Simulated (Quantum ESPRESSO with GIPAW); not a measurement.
# Reading a static ¹⁹F powder pattern: K₂NaYF₆

K₂NaYF₆, cubic, space group Fm3̄m (No. 225). Shieldings were computed by the GIPAW method with PBEsol in Quantum ESPRESSO, after the atoms had been relaxed in the given cell. A straight line, fitted to 14 measured shifts of other solids with a scatter of 7.1 ppm, turns shielding into shift; the zero is CFCl₃. The plot shows what the F site would give in a powder that doesn't spin, from the shielding tensor alone; couplings to other nuclei are left out, and 4.3 ppm of broadening is added. The tensor is scaled by the slope of the line, as the shift is.

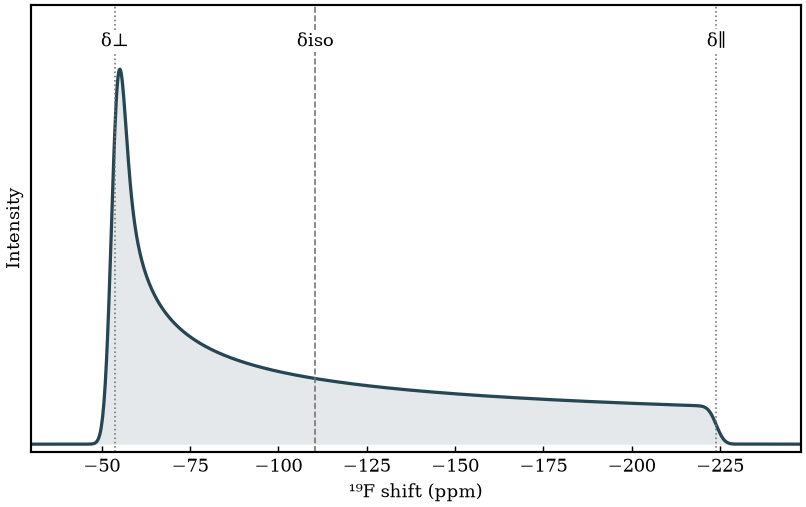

Each F atom has one Y, one Na and four K at 2.16 to 3.15 Å. Two of the three principal shifts coincide, so the pattern has one high edge at δ⊥ = −53.7 ppm, where the field lies across the unique axis, and runs out at δ∥ = −224.0 ppm, where it lies along it. Far more crystallites have the axis across the field than along it, which is why the edge at δ⊥ is the high one. The span is 170.3 ppm and the skew 1.00; the mean of the three, −110.5 ppm, is where the line stands under fast magic-angle spinning. The structure is taken as given: this run doesn't tell whether it is the form that the compound takes at room conditions.

Wall times in the study that this comes from, which may hold more runs than are used here (PBEsol, K2NaYF6, 10 atoms, k-mesh 3×3×3, cutoff 75 Ry), all on 4 MPI ranks of Arm Neoverse V1, shared host:

| program | run | wall time |
| --- | --- | --- |
| Quantum ESPRESSO | SCF | 46 s |
| Quantum ESPRESSO's gipaw.x | NMR shieldings | 8.6 min |

Each time is that of one step. Some steps read the files of earlier runs, which need not all be listed here.

[This study's Quantum ESPRESSO runs used a patched development version (8.0dev).]
